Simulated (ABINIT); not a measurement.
# SrMg₂Bi₂: electron bands

SrMg₂Bi₂ (space group P3̄m1, No. 164); a = 4.830 Å and c = 7.983 Å. These bands were taken from a PBEsol calculation by ABINIT (a plane-wave cutoff of 1034 eV). Dots are the computed points. Zero is the top of the valence band.

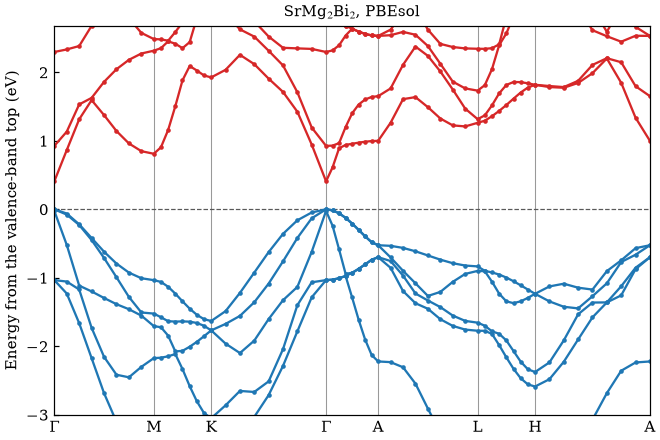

**Where on the path does the valence band peak?** At Γ.

**Where does the lowest empty state lie?** At Γ.

**Is the gap on this path direct, and how large is it?** Direct, 0.41 eV.

Spin–orbit coupling is left out; with Bi in the crystal it would split and shift some of these bands, gaps included. Whether SrMg₂Bi₂ takes this structure at room conditions isn't tested here.

Wall times in the study that this comes from, which may hold more runs than are used here (ABINIT, PBEsol, SrMg2Bi2, 5 atoms, cutoff 38 Ha), all on 8 MPI ranks of Arm Neoverse V1, shared host:

| run | k-mesh | wall time |
| --- | --- | --- |
| SCF | 6×6×4 | 93 s |
| bands | – | 2.2 min |

Each time is that of one step. Some steps read the files of earlier runs, which need not all be listed here.
